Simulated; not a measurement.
## NbSeS: decay constant κ against energy, fitted and tested on a withheld row

System: NbSeS, 2 Se, 2 Nb and 2 S in the cell, space group P-3m1. Built on the (0 0 1) plane. Cell as run: a = 3.436, b = 3.436, c = 12.949 Å, angles 90.0, 90.0, 120.0°, 6 atoms. From the study “NbSeS (P-3m1): ballistic conductance”.

Method: plane-wave DFT, PBE, PAW files; ballistic transport by layer matching (Landauer), zero bias. Settings shared by all rows: cutoff 420 eV, 13×13×3 k-mesh, smearing width 0.05 eV, plane (0, 0, 1) Miller indices of the conventional cell, current along its normal, least span asked of the mesh across the current 70 Å. The cell is a database's computed structure, not relaxed again here; the phase may never have been made.

Slowest decaying state at some of the energies solved, at one transverse wavevector; energies from the Fermi level. k parallel (0, 0); listed up to 1.391795 Å⁻¹.

Computed values, one withheld:

| energy (eV) | decay constant κ (Å⁻¹) |
| --- | --- |
| -0.27 | 0.03906 |
| -0.198 | 0.05866 |
| -0.162 | 0.06541 |
| -0.09 | 0.07553 |
| -0.018 | 0.08240 |
| 0.018 | 0.08485 |
| 0.09 | 0.08794 |
| 0.162 | 0.08871 |
| 0.198 | ? |
| 0.27 | 0.08512 |

Choose a law, fit it, and give the withheld decay constant κ (energy = 0.198 eV).

**Law.** In the two-band (Franz) model the evanescent state joins a valence and a conduction edge, with κ² ∝ (E − E_v)(E_c − E), a parabola in energy. In symbols, κ² = c0 + c1 E + c2 E², with decay constant κ in Å⁻¹.

**Fit.** Least squares on 9 rows gives c0 = 0.0070073, c1 = 0.0107865 and c2 = -0.0359343.

| energy (eV) | κ² | computed | fit | computed − fit |
| --- | --- | --- | --- | --- |
| -0.27 | 0.00153 | 0.03906 | 0.038410 | 0.000650 |
| -0.198 | 0.00344 | 0.05866 | 0.058846 | -0.000186 |
| -0.162 | 0.00428 | 0.06541 | 0.065703 | -0.000293 |
| -0.09 | 0.00570 | 0.07553 | 0.075799 | -0.000269 |
| -0.018 | 0.00679 | 0.08240 | 0.082471 | -0.000071 |
| 0.018 | 0.00720 | 0.08485 | 0.084793 | 0.000057 |
| 0.09 | 0.00773 | 0.08794 | 0.087676 | 0.000264 |
| 0.162 | 0.00787 | 0.08871 | 0.088384 | 0.000326 |
| 0.27 | 0.00725 | 0.08512 | 0.085440 | -0.000320 |

The parabola vanishes at -0.316 and 0.616 eV, the two band edges that this loop joins in the model, and peaks at 0.15 eV with κ = 0.0884 Å⁻¹.

**Prediction.** At energy = 0.198 eV, the fit gives κ² = 0.00773, so the law predicts 0.087945 Å⁻¹. The computed value is 0.08819 Å⁻¹, 0.000245 above the prediction (0.3 % of it). The row lies between fitted rows, so this is an interpolation.

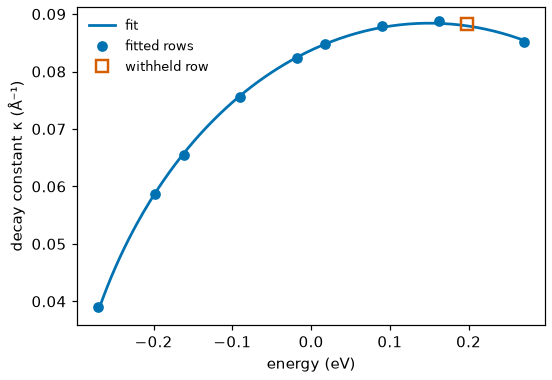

The rows, the fitted law and the withheld row.

Run time: 7 min on 2 threads of Arm Neoverse N1, shared host (SCF and transmission, PBE, NbSeS, 6 atoms, k-mesh 13×13×3, cutoff 420 eV).

[Hosts, paths, dates, database ids (printed as entryN), source tags and the programs' standing remarks are cut or masked in the printed files.]
